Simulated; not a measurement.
# Mode Grüneisen parameters of CsH

CsH in the cubic space group Pm3̄m; a = 3.639 Å. Phonons computed with LDA by density-functional perturbation theory on 4 × 4 × 4 wavevectors (a plane-wave cutoff of 420 eV and 8 × 8 × 8 k-points).

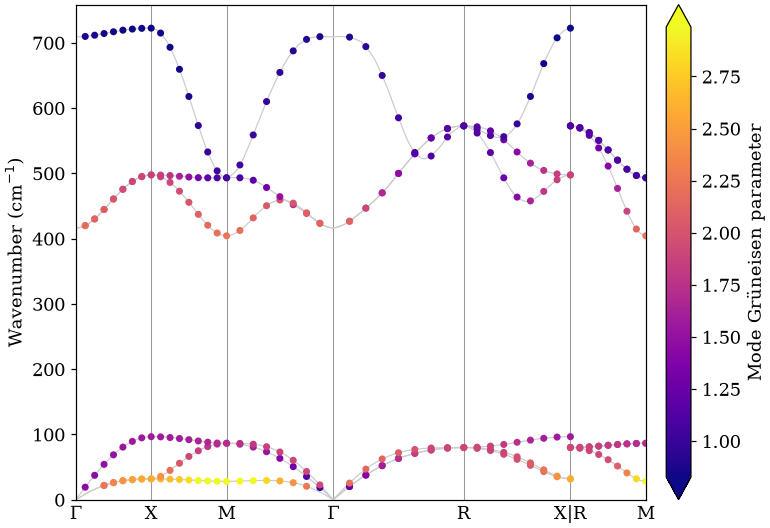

The Grüneisen parameter of a mode, −d ln ω / d ln V, tells how its frequency responds to a change of volume; here it comes from phonons at 98.5 and 101.5 % of the volume. Apart from Γ itself it runs on this path from 0.81 (between X and Γ, about 12 % of the way from X, 722 cm⁻¹) to 3.21 (at M, 28.0 cm⁻¹). All the modes shown soften when the crystal expands.

The run says nothing on whether this crystal structure is the stable one.

Measured cost: 93 s on 2 threads of Arm Neoverse V2, shared host (DFPT phonons, LDA, CsH, 2 atoms, k-mesh 8×8×8, cutoff 420 eV, q-mesh 4×4×4).
